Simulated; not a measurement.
## Run report: Al, single-point calculation

- system: Al (C2/m, 4 atoms in the cell)
- method: DFT PBE, scalar-relativistic, plane waves, PAW, no spin polarisation

The structure derives from an entry of the Crystallography Open Database. It belongs to a series of runs on one base structure; here: band edges of the strained film's bulk. Figures and captions count atoms from 1; the log counts them from 0 in places.

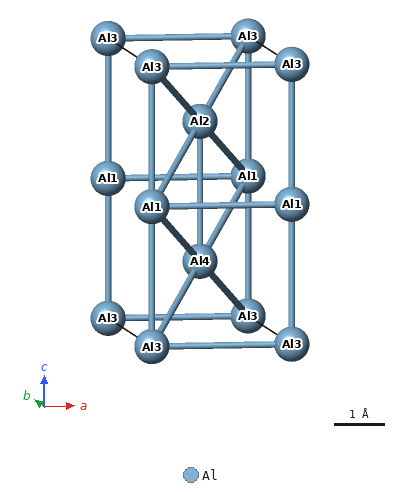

Figure 1. The structure as given in the input (ball-and-stick view of the reduced cell, seen slightly off an axis; atoms are numbered from 1 in the order of the input).

### The input
```yaml
crystal:
  lattice:
    - [5.2927942633, 0.0, 0.0596570326]
    - [0.0, 5.6802178802, 0.0]
    - [-1.7389213829, 0.0, 2.239615268]
  atoms:
    - { symbol: Al, position: [0.0, 0.5, 0.0] }
    - { symbol: Al, position: [0.5, 0.75, 0.0] }
    - { symbol: Al, position: [0.0, 0.0, 0.0] }
    - { symbol: Al, position: [0.5, 0.25, 0.0] }
basis:
  ecutwfc: 420
kpoints:
  mp_grid: { grid: [7, 6, 15] }
hamiltonian:
  xc: pbe
scf:
  occupations: { method: gaussian, width: 0.1 }
output:
  forces: true
  stress: true
  eigenvalues: true
```

Launch command:
```bash
dft run input.yaml --threads 4 --pin off --max-ram 10240MiB --backend cpu --events-out ev --progress --plain --runs-dir out
```

### Log
```
Engine: dft, x86_64-unknown-linux-gnu
Pseudopotentials: kind: paw
Pseudopotential: Al, paw, valence charge 3, recommended cutoff 420 eV (normal), Al.paw
Functional definition: PBE
  parameter kappa = 0.804
  parameter beta = 0.06672455060314922
  exchange = pbe_x(kappa = kappa, mu = beta*pi^2/3)
  correlation = pbe_c(beta = beta)
Crystal: 4 atoms, lattice volume = 67.922 Å³
Basis set: ecut = 420 eV, 1325 PW (Γ), exchange–correlation on 72×80×40 points (8 copies of the dense FFT grid, shifted against one another)
Bands: 10, of which v1, the nominal top of the filled ones, is band 6 counted from 1 (5 counted from 0)
Symmetry: 16 space group operations
Space group: C2/m (ITA 12), of the structure as read, at distance tolerance 4.1e-5 Å
k-points: 212 of 630
Non-local potential: Al, projectors of the file, l = 0: 2, l = 1: 2, l = 2: 1
PAW form: soft (Blöchl's): semilocal exchange-correlation on the pseudo side does not see the compensation charge
PAW one-centre angular grid: Al, 110 points (default); XC on 64 Gauss nodes
Initial density: superposition of atomic densities (neutral atoms: chi_scale 0, normalization atom), corrected by the library's trained network
Initial wavefunctions: pseudopotential atomic-orbital guess
Functional: x = pbe(κ = 0.804, μ = 0.2195149727645171), c = pbe(β = 0.06672455060314922)
SCF iter   1: F=—  HF=-2149.956844 eV  |F-HF|=—  |Δ(HF+E_count)|=         —  Δρ=8.15e-4  dr2=4.07e-4  ethr=1.77e-3  ⟨swp⟩=6.4  Hψ=16841  notcnv=0
preconditioner: auto → none  [metal: Δε(μ)=0.009 eV  Ē_g=6.881 eV  σ=0.100 eV  W_gap=0.05  n_scr=8 (ndim 8)  ℏωp=15.6 eV  f_vac=0.000  D(μ)=1.13/eV (n_scr^D=4)  sad-step TF]
SCF iter   2: F=—  HF=-2149.957018 eV  |F-HF|=—  |Δ(HF+E_count)|=   1.74e-4  Δρ=4.77e-4  dr2=1.44e-4  ethr=3.39e-6  ⟨swp⟩=1.8  Hψ=4238  notcnv=0
SCF iter   3: F=—  HF=-2149.957026 eV  |F-HF|=—  |Δ(HF+E_count)|=   7.47e-6  Δρ=6.02e-5  dr2=2.60e-6  ethr=1.20e-6  ⟨swp⟩=1.3  Hψ=2315  notcnv=0
SCF iter   4: F=—  HF=-2149.957092 eV  |F-HF|=—  |Δ(HF+E_count)|=   6.62e-5  Δρ=2.33e-5  dr2=3.59e-7  ethr=2.17e-8  ⟨swp⟩=1.8  Hψ=2990  notcnv=0
iter 5 did not close the SCF: its close was put off for the readings that it lacked (scf_convergence_deferred on its scf_iter line)
SCF iter   5: F=-2149.957092 eV  HF=-2149.957092 eV  |F-HF|=4.27e-11  |Δ(HF+E_count)|=   3.17e-8  Δρ=1.53e-6  dr2=1.46e-9  ethr=2.99e-9  ⟨swp⟩=1.0  Hψ=2087  notcnv=0
SCF iter   6: F=-2149.957092 eV  HF=-2149.957092 eV  |F-HF|=1.50e-11  |Δ(HF+E_count)|=  3.91e-11  Δρ=5.07e-7  dr2=1.71e-10  ethr=1.22e-11  ⟨swp⟩=1.4  Hψ=6903  notcnv=0
SCF 1 converged in 6 iterations: F = -2149.957092 eV  dr2 = 1.71e-10
  greatest PAW one-centre occupation: 0.448 electrons in one spin orbital (limit 2), on the Al atom at site 3 (counted from 0), in its partial waves of l = 0
```

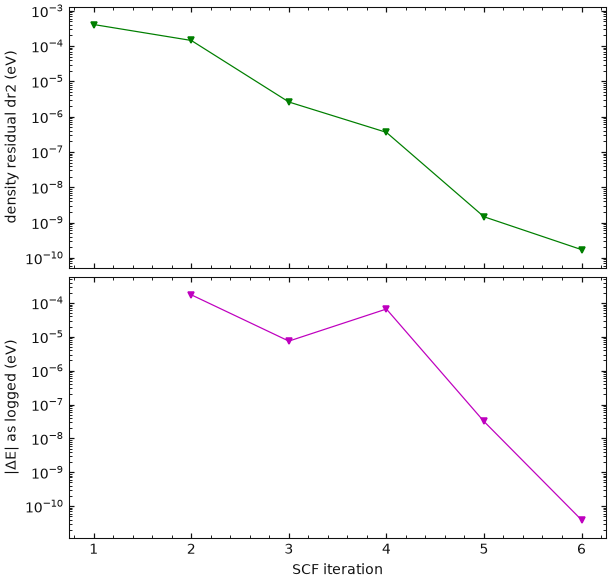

Figure 2. Convergence of the self-consistent field: density residual dr2 and size of the energy change against the SCF iteration. The residual falls at every step.

```
SCF converged after 6 iterations
Free energy (F): -2149.957092 eV
Harris-Foulkes:  -2149.957092 eV  (|F-HF|=1.50e-11)
Internal energy: -2149.951427 eV  (E = F + TS)
E sigma→0 (E₀):  -2149.954260 eV
Entropy (-TS):   -0.005665 eV (-1.416 meV/atom)
Fermi energy:    7.652655 eV
--- Per-component energies (eV) ---
  E_band       = 39.558863
  E_kinetic    = 89.479308
  E_local      = 37.353658  (includes V_loc(G=0)·N_el)
  E_nonlocal   = 41.231403
  E_hartree    = 0.462961
  E_xc         = -158.223130
  E_vxc        = -114.900214  (∫ρ·V_xc dr)
  E_paw        = -1869.215502  (= ΣΔE_a)
  E_vpaw       = -14.531214  (= ΣTr[D̂ρ^β])
  E_aug_tail   = -0.000008  (compensation charges beyond the density's cutoff)
  E_ewald      = -291.040116
  E_smearing   = -0.005665  (= −TS)
  E_closure    = 0.000000  (closes the sum)
  Σ components = -2149.957092   (vs F -2149.957092, Δ=0.00e0)
--- Forces (eV/Å), atoms counted from 1 ---
  atom   1  Al     0.00000000     0.00000000     0.00000000
  atom   2  Al    -0.00000000     0.00000000    -0.00000000
  atom   3  Al     0.00000000     0.00000000     0.00000000
  atom   4  Al    -0.00000000     0.00000000    -0.00000000
  max |Σ_I F_I| component: 1.22e-26 eV/Å
--- Stress (GPa, compression-positive) ---
       -4.501645       0.000000      -0.014690
        0.000000      -0.098461      -0.000000
       -0.014690      -0.000000       0.025569
  P = ⅓ Tr σ = -1.5248 GPa (-15.248 kbar)
--- Band table (eV; the first three rows and the last of 212) ---
  k-point 0: bands = ["-3.2861", "1.2277", "1.2277", "4.3438", "5.3814", "8.5764", "8.5764", "9.7696", "9.7696", "13.2793"]
  k-point 1: bands = ["-3.1572", "1.3522", "1.3522", "3.6785", "6.2805", "7.9814", "7.9814", "10.5877", "10.5877", "11.7698"]
  k-point 2: bands = ["-2.7715", "1.7247", "1.7247", "2.8952", "7.2355", "7.2355", "7.7445", "9.9245", "11.9787", "11.9787"]
  k-point 211: bands = ["-1.0367", "-1.0367", "1.3450", "1.3450", "7.7181", "7.7181", "9.9630", "9.9630", "12.5065", "12.5065"]
```

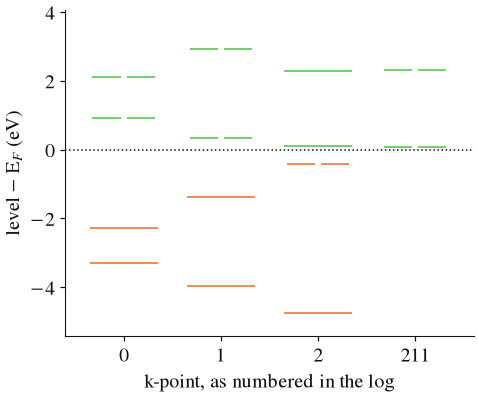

Figure 3. Kohn–Sham levels near the Fermi level (dotted) at the few k-points that the log prints; levels within 0.02 eV of each other stand side by side. The system is metallic on the full mesh.

### Summary

```csv
quantity,value
outcome,converged
space group (tolerance 0.01 Å),C2/m (12)
electrons treated,12
free energy,−2149.9571 eV
Fermi energy,7.653 eV
gap on the k-point mesh,none (metallic)
pressure,−1.52 GPa
largest force (length of the vector),under 0.001 eV/Å
hardware,"4 threads of Intel Xeon (Sapphire Rapids), 32 GiB of memory available, shared host"
wall time,1.2 s (CPU time 4.2 s)
peak memory,0.49 GiB
```
